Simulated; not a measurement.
# EuMn₂As₂ seen along its three axes

EuMn₂As₂ in the trigonal space group P3̄m1; a = 3.851 Å and c = 6.871 Å. This is the relaxed structure, by LDA.

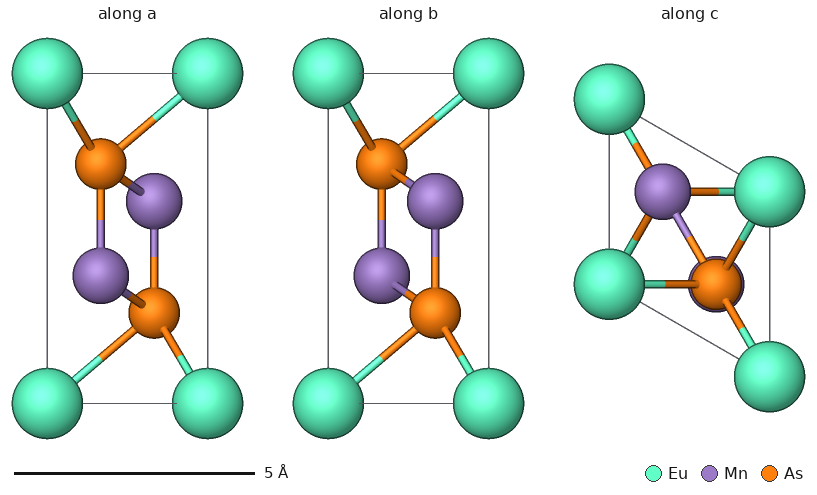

Down c the outline of the cell is a rhombus with angles of 60° and 120°, 3.85 Å on a side. The other two views show the cell's height c = 6.87 Å.

Atoms that lie behind one another merge in such a view: the 12 balls drawn show at 8 places down a, 8 places down b and 6 places down c.

Run time: 69 s on 4 threads of Arm Neoverse V1, shared host (cell relaxation, LDA, spin-polarised, EuMn2As2, 5 atoms, k-mesh 9×9×4, cutoff 420 eV).
